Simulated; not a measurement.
**Run report: Si₄H₁₁ClO, single-point calculation**

Si₄H₁₁ClO, computed with RKS PBE0-D4/def2-TZVPP.

The geometry is the reactant side of a reaction. The reaction was set up to form Si1–Cl7 and Si2–H6 and to break Si1–Si2 and H6–Cl7 (atoms counted from 1 in the order of the input); sticks are drawn by distance alone. The geometry comes from this level: PBE0-D4/def2-TZVP.

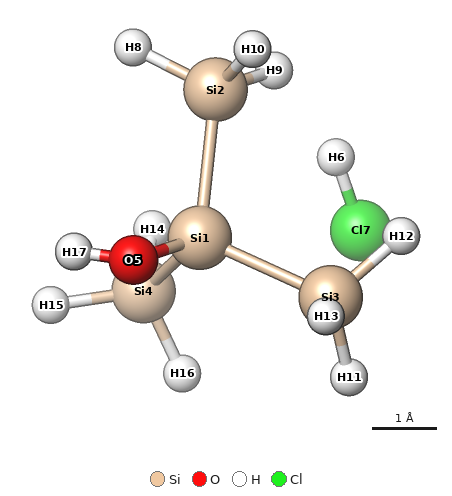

The input geometry (ball-and-stick view, seen at a tilt; atoms are numbered from 1 in the order of the input). Bond lengths as drawn: Cl–H 1.28 Å, H–O 0.96 Å, H–Si 1.49 to 1.50 Å, O–Si 1.67 Å and Si–Si 2.35 to 2.36 Å.

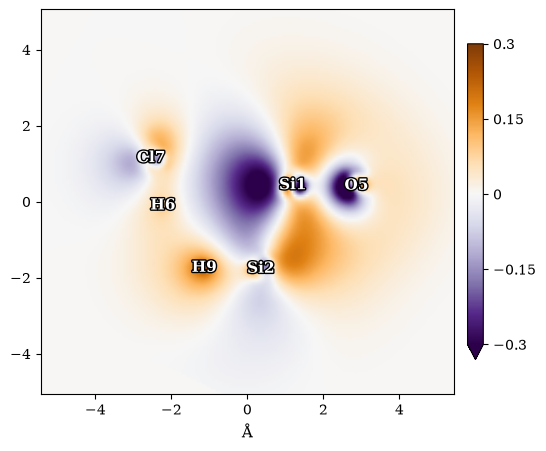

One frontier orbital on the plane of atoms Si2, Si1 and O5 (values in Å⁻³ᐟ²; the overall sign is arbitrary). The LUMO, at −1.12 eV. By Hirshfeld shares it lies mainly on Si1 (30 %), Si2 (15 %), Si4 (10 %) and Si3 (10 %).

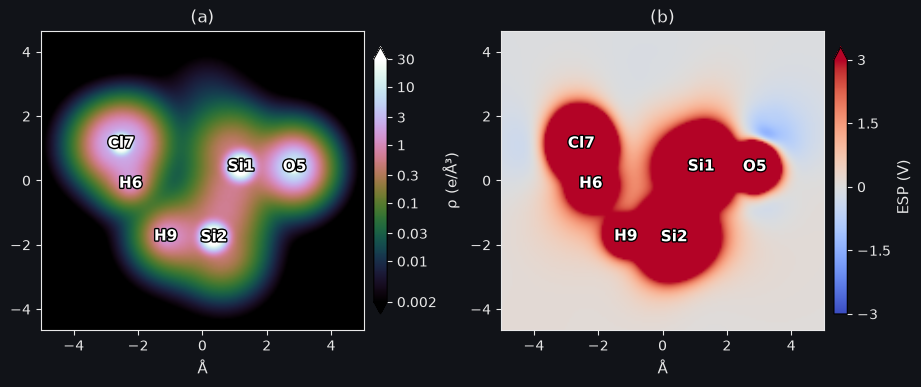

(a) electron density; (b) molecular electrostatic potential on the plane of atoms Si2, Si1 and O5. Atoms in the plane: Si, O, H and Cl. H6···H9 (1.97 Å): ρ at the midpoint is about 0.09 e/Å³ (a non-bonded, intermolecular contact). Cl–H (1.28 Å): ρ is about 2 e/Å³ halfway, with its minimum of 1.7 e/Å³ about 0.9 Å from Cl. Si–H (1.50 Å): ρ is about 0.77 e/Å³ halfway.

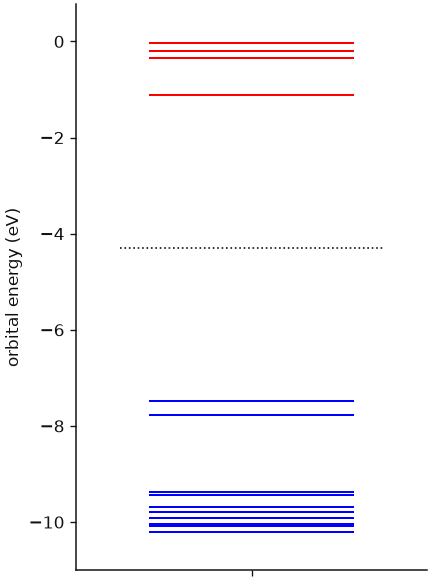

Orbital energies near the frontier; the dotted line parts filled from empty levels, and levels within 0.02 eV of each other stand side by side. Highest filled −7.48 eV, lowest empty −1.12 eV, 6.36 eV apart.

The input and output of the run follow.

### Input
```yaml
crystal:
  periodic: [false, false, false]
  atoms:
    - {symbol: Si, position_ang: [-0.372546, -0.583934, -0.406933]}
    - {symbol: Si, position_ang: [1.941977, -0.946026, -0.182781]}
    - {symbol: Si, position_ang: [-0.735636, 1.289174, -1.779108]}
    - {symbol: Si, position_ang: [-1.286719, -0.416867, 1.758763]}
    - {symbol: O, position_ang: [-1.086566, -1.856349, -1.216259]}
    - {symbol: H, position_ang: [1.604059, 1.813207, 1.132255]}
    - {symbol: Cl, position_ang: [0.639966, 2.638517, 1.331817]}
    - {symbol: H, position_ang: [2.232524, -2.182307, 0.596056]}
    - {symbol: H, position_ang: [2.567456, 0.191023, 0.563092]}
    - {symbol: H, position_ang: [2.631476, -1.040616, -1.497850]}
    - {symbol: H, position_ang: [-1.806390, 2.168114, -1.240537]}
    - {symbol: H, position_ang: [0.513865, 2.081586, -1.925200]}
    - {symbol: H, position_ang: [-1.142156, 0.791499, -3.121510]}
    - {symbol: H, position_ang: [-0.239542, -0.180389, 2.787397]}
    - {symbol: H, position_ang: [-1.921492, -1.736674, 2.052318]}
    - {symbol: H, position_ang: [-2.328664, 0.637257, 1.867999]}
    - {symbol: H, position_ang: [-1.211613, -2.667115, -0.719519]}
basis:
  gaussian: {orbitals: def2-TZVPP}
hamiltonian: {xc: pbe0, dispersion: d4}
output: {orbitals: {seedname: orbitals}}
```

Launch command:
```bash
dft run in.yaml --threads 4 --pin off --events-out ev --progress --plain --max-ram 66560MiB --backend cuda --devices 0, --max-vram 37GiB
```

### What the program printed
```
Functional definition: PBE0
  name "PBE0"
  cite "Adamo & Barone, J. Chem. Phys. 110, 6158 (1999) doi:10.1063/1.478522"
  cite "Perdew, Burke & Ernzerhof, Phys. Rev. Lett. 77, 3865 (1996) doi:10.1103/PhysRevLett.77.3865"
  parent pbe
  parameter a = 0.25
  parameter kappa = 0.804
  parameter beta = 0.06672455060314922
  exchange = (1 - a)*pbe_x(kappa = kappa, mu = beta*pi^2/3) + a*exact_x
  correlation = pbe_c(beta = beta)
2289 factors; their error is unknown
mean field evaluation 1: about -46238.2248 eV, gradient 5.2e1 eV
mean field evaluation 2: about -46227.9657 eV, gradient 9.0e1 eV
mean field evaluation 4: about -46242.8705 eV, gradient 3.0e0 eV
mean field evaluation 8: about -46242.8932 eV, gradient 4.3e-2 eV
mean field evaluation 16: about -46242.9942 eV, gradient 3.2e-5 eV
mean field -46242.99424155 eV, -1699.3986937498 hartree, gradient 3.2e-5 eV, S^2 0.000000; 0 other end points of the search recorded, 0 dependent functions left out
reference -46242.99428691 eV, -1699.3986954167 hartree; 46, 46 occupied and 349, 349 virtual orbitals, 2289 factors
Total energy: -46243.46741777 eV, -1699.4160826549 hartree
```

### Key numbers

```json
{"quantity": "outcome", "value": "converged"}
{"quantity": "total energy", "value": "−46243.4674 eV"}
{"quantity": "mean-field energy", "value": "−46242.9943 eV"}
{"quantity": "dispersion energy", "value": "−0.4731 eV"}
{"quantity": "SCF solution under orbital rotations", "value": "stable"}
{"quantity": "HOMO", "value": "−7.48 eV"}
{"quantity": "LUMO", "value": "−1.12 eV"}
{"quantity": "hardware", "value": "4 CPU threads and a GPU, shared host"}
{"quantity": "wall time", "value": "6 s (CPU time 4.8 s)"}
{"quantity": "peak memory", "value": "0.9 GiB"}
```

Hardware: one NVIDIA H100 GPU, with 4 threads of AMD EPYC 7R13. The machine and GPU were shared, and the program was a development build.
